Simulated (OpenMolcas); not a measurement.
# Multiconfigurational calculation, with input and output: Pr⁴⁺

System: Pr⁴⁺, among 4 point charges of −1 e at 2.66 Å, tetrahedron (Td), whose field is part of the energies.
Method: state-averaged CASSCF, active space 1 electron in the shell 4f, basis ANO-RCC-VDZP, DKH2 scalar Hamiltonian, spin-orbit coupling by RASSI with atomic mean-field integrals (OpenMolcas).

### Input
```
&GATEWAY
Coord
1

Pr 0.0 0.0 0.0
Basis=ANO-RCC-VDZP
Group=NoSym
NoMove
AngMom=0.0 0.0 0.0
AMFI
XField
4 Angstrom 0
1.535752 1.535752 1.535752 -1.000000
1.535752 -1.535752 -1.535752 -1.000000
-1.535752 1.535752 -1.535752 -1.000000
-1.535752 -1.535752 1.535752 -1.000000
&SEWARD
&RASSCF
FileOrb=start.orb
Symmetry=1
Spin=2
nActEl=1 0 0
Inactive=27
Ras2=7
CIRoot=7 7 1
SDav=7
CIMx=300
Iter=120 100
PrWF=0.3
OrbListing=Nothing
MaxOrb=0
>>> COPY $Project.JobIph JOB001
&RASSI
NrOfJobIphs=1 7
1 2 3 4 5 6 7
IphNames
JOB001
EJob
SpinOrbit
DIPRint=1.0
SOCoupling=1000.0
Subsets=2
Property=9
'ANGMOM' 1 'ANGMOM' 2 'ANGMOM' 3 'MLTPL  1' 1 'MLTPL  1' 2 'MLTPL  1' 3
'AMFI' 1 'AMFI' 2 'AMFI' 3
SOProperty=3
'ANGMOM' 1 'ANGMOM' 2 'ANGMOM' 3
```

The file start.orb holds starting orbitals from an earlier step. A driver script formed the levels outside the program, from RASSI's spin-orbit matrix and the active-space energies, averaged over the components of each term or state.

Run as:
```bash
OMP_NUM_THREADS=1 MOLCAS_MEM=2252 MOLCAS_PROJECT=a pymolcas a.inp > a.log  # once for each step of the input, in one work folder
```

### Log (extracts)
```
--- SEWARD ---
Basis set label: PR.ANO-RCC...7S6P4D2F1G.

      Electronic valence basis set:
      ------------------
      Associated Effective Charge  59.000000 au
      Associated Actual Charge     59.000000 au
      Nuclear Model: Point charge

      Shell  nPrim  nBasis  Cartesian Spherical Contaminant
         s      25       7        X
         p      22       6        X
         d      15       4                 X
         f      11       2                 X
         g       4       1                 X
                  Relativistic Douglas-Kroll-Hess integrals:
                    - DKH order of Hamiltonian: 2
                    - DKH order of Properties : 0
                  Atomic mean-field integrals
--- RASSCF ---
Wave function specifications:
      -----------------------------

      Number of closed shell electrons          54
      Number of electrons in active shells       1
      Max number of holes in RAS1 space          0
      Max nr of electrons in RAS3 space          0
      Number of inactive orbitals               27
      Number of active orbitals                  7
      Number of secondary orbitals              34
      Spin quantum number                      0.5
      State symmetry                             1
Orbital specifications:
      -----------------------

      Symmetry species                           1
                                                 a
      Frozen orbitals                            0
      Inactive orbitals                         27
      Active orbitals                            7
      RAS1 orbitals                              0
      RAS2 orbitals                              7
      RAS3 orbitals                              0
      Secondary orbitals                        34
      Deleted orbitals                           0
      Number of basis functions                 68
      Number of CSFs                             7
      Number of root(s) required                 7
      Iter CI   SX   CI       RASSCF       Energy    max ROT     max BLB   max BLB  Level Ln srch  Step   QN
          iter iter root      energy       change     param      element    value   shift minimum  type update
 Nr of preliminary CI iterations:   1
      Total energies have been shifted. Add                -9000.00 au
        1   1    8    0  -229.98051229    0.00E+00   1.76E-01*  27  42 1 -4.50E-01*  0.01   0.00    SX    NO
        2   1    7    0  -230.27602564   -2.96E-01* -5.58E-02   21  50 1  8.85E-02*  0.34   0.00    SX    NO
        3   1    6    0  -230.28610793   -1.01E-02* -1.09E-02   26  38 1  1.48E-02*  0.28   0.00    SX    NO
        4   1    6    0  -230.28660467   -4.97E-04* -2.92E-03   23  52 1  3.91E-03*  0.29   0.00    SX    NO
        5   1    6    0  -230.28663377   -2.91E-05* -9.21E-04   26  38 1  8.70E-04*  0.29   0.95    QN   YES
        6   1    5    0  -230.28663603   -2.26E-06* -3.95E-04   25  44 1  2.55E-04*  0.29   1.22    QN   YES
        7   1    5    0  -230.28663621   -1.78E-07*  2.22E-04   25  37 1 -6.49E-05   0.29   1.00    QN   YES
        8   1    4    0  -230.28663623   -2.05E-08* -4.90E-05   26  38 1 -3.37E-05   0.29   1.05    QN   YES
        9   1    4    0  -230.28663623   -2.49E-09  -8.45E-06   27  31 1 -7.78E-06   0.29   1.13    QN   YES
      Convergence after  9 iterations
       10   1    4    0  -230.28663623   -1.69E-10  -8.45E-06   27  31 1 -3.51E-06   0.29   1.13    QN   YES
      Natural orbitals and occupation numbers for root  1
      sym 1:   1.000000   0.000000   0.000000   0.000000  -0.000000   0.000000   0.000000
      Natural orbitals and occupation numbers for root  2
      sym 1:   0.000000   0.000000  -0.000000   1.000000  -0.000000   0.000000   0.000000
      Natural orbitals and occupation numbers for root  3
      sym 1:   1.000000   0.000000   0.000000  -0.000000   0.000000  -0.000000   0.000000
::    RASSCF root number  1 Total energy:  -9230.28680346
::    RASSCF root number  2 Total energy:  -9230.28680346
::    RASSCF root number  3 Total energy:  -9230.28680346
::    RASSCF root number  4 Total energy:  -9230.28661456
::    RASSCF root number  5 Total energy:  -9230.28661456
::    RASSCF root number  6 Total energy:  -9230.28661456
::    RASSCF root number  7 Total energy:  -9230.28619957
--- RASSI ---
SPIN-FREE ENERGIES:
  (Shifted by EMIN (a.u.) =      -9230.2868034634)

 SF State       Relative EMIN(au)   Rel lowest level(eV)    D:o, cm**(-1)      L_eff

     1             0.0000000000        0.0000000000              0.0000         3.0
     2             0.0000000000        0.0000000000              0.0000         3.0
     3             0.0000000000        0.0000000000              0.0000         3.0
     4             0.0001889060        0.0051403928             41.4601         3.0
     5             0.0001889060        0.0051403928             41.4601         3.0
     6             0.0001889060        0.0051403928             41.4601         3.0
     7             0.0006038941        0.0164327961            132.5394         3.0
     Dipole printing threshold changed to   1.00000000E+00

++ Dipole transition strengths (spin-free states):
   -----------------------------------------------
     for osc. strength at least  1.00000000E+00

  ( Max oscillator strength is only    8.6743801208199001E-010 )
--
Eigenvalues of complex Hamiltonian:
   -----------------------------------
  (Shifted by EMIN (a.u.) =      -9230.2868034634)

 SO State       Relative EMIN(au)   Rel lowest level(eV)    D:o, cm**(-1)     J-value

     1            -0.0081198346        0.0000000000              0.0000         2.3
     2            -0.0081198346        0.0000000000              0.0000         1.5
     3            -0.0081198346        0.0000000000              0.0000         1.7
     4            -0.0081198346        0.0000000000              0.0000         2.2
     5            -0.0078256215        0.0080059478             64.5723         2.0
     6            -0.0078256215        0.0080059478             64.5723         2.0
     7             0.0061392068        0.3880082834           3129.4979         2.8
     8             0.0061392068        0.3880082834           3129.4979         2.8
     9             0.0062627329        0.3913696009           3156.6087         2.7
    10             0.0062627329        0.3913696009           3156.6087         2.7
    11             0.0062627329        0.3913696009           3156.6087         2.9
    12             0.0062627329        0.3913696009           3156.6087         2.9
    13             0.0065712301        0.3997642371           3224.3160         2.8
    14             0.0065712301        0.3997642371           3224.3160         2.8
Weights of the five most important spin-orbit-free states for each spin-orbit state.

 SO State  Total energy (au)           Spin-free states, spin, and weights
 -------------------------------------------------------------------------------------------------------
    1        -0.008120       2 0.5  0.3535    3 0.5  0.2609    5 0.5  0.1974    4 0.5  0.0848    6 0.5  0.0690
    2        -0.008120       1 0.5  0.2752    3 0.5  0.2435    6 0.5  0.2193    2 0.5  0.1301    4 0.5  0.1038
    3        -0.008120       1 0.5  0.4034    4 0.5  0.1493    6 0.5  0.1439    3 0.5  0.1266    2 0.5  0.1188
    4        -0.008120       2 0.5  0.2627    3 0.5  0.2341    5 0.5  0.1848    1 0.5  0.1520    4 0.5  0.1304
    5        -0.007826       7 0.5  0.4145    6 0.5  0.1952    5 0.5  0.1952    4 0.5  0.1952    2 0.5  0.0000
    6        -0.007826       7 0.5  0.4145    6 0.5  0.1952    5 0.5  0.1952    4 0.5  0.1952    2 0.5  0.0000
    7         0.006139       2 0.5  0.3333    3 0.5  0.3333    1 0.5  0.3333    6 0.5  0.0000    4 0.5  0.0000
    8         0.006139       2 0.5  0.3333    3 0.5  0.3333    1 0.5  0.3333    6 0.5  0.0000    4 0.5  0.0000
    9         0.006263       5 0.5  0.4163    3 0.5  0.1718    6 0.5  0.1640    2 0.5  0.1467    4 0.5  0.0685
   10         0.006263       5 0.5  0.4166    3 0.5  0.1691    6 0.5  0.1620    2 0.5  0.1495    4 0.5  0.0702
   11         0.006263       4 0.5  0.3645    6 0.5  0.2680    1 0.5  0.2014    2 0.5  0.0850    3 0.5  0.0647
   12         0.006263       4 0.5  0.3620    6 0.5  0.2711    1 0.5  0.2016    2 0.5  0.0870    3 0.5  0.0625
```

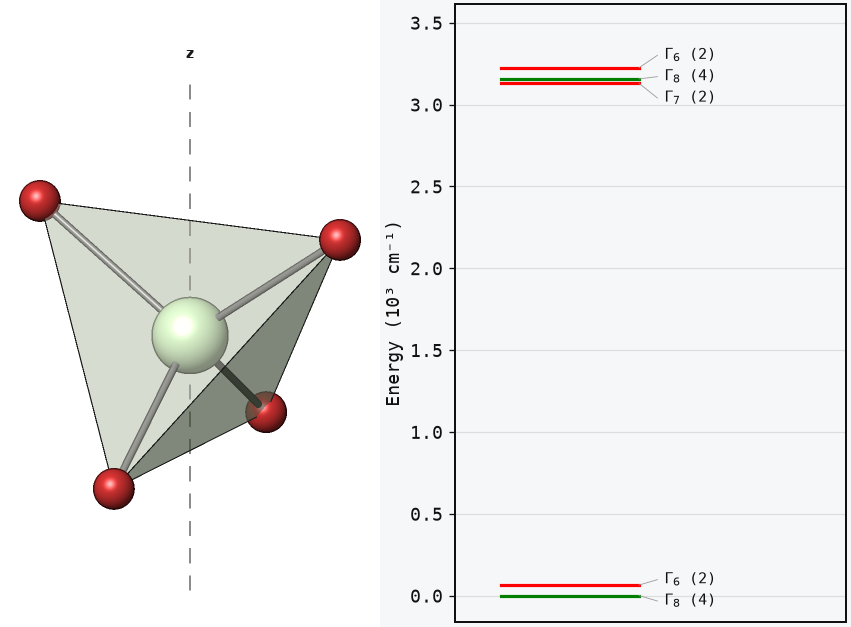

Figure 1. Pr⁴⁺ (4f) among 4 point charges of −1 e at 2.66 Å, arranged as: tetrahedron (Td), with its levels. Labels give the representation in O, Td, D4 or D3 as the site allows (double group for half-integer spin) where it could be assigned and, in brackets, the degeneracy; spin-free states, where drawn, share the zero of the spin-orbit levels. The ground level is Γ₈, 4-fold degenerate, 100 % from states of spin multiplicity 2, effective J = 2.50, with |mJ| = 1/2 the largest share (50 %). The next level lies at 65 cm⁻¹ (Γ₆). The lowest J multiplet spreads over 65 cm⁻¹.

### Results in brief

```tsv
quantity	value
outcome	converged
energy of the lowest spin-free term	−9230.28680 hartree
energy of the lowest spin-orbit level	−9230.29492 hartree
largest spread among components of a term	0.0 cm⁻¹
hardware	1 thread of Arm Neoverse V1, 24 GiB of memory available, shared host
wall time	2.9 s
```

### Notes

Caveats: point charges have no covalency.
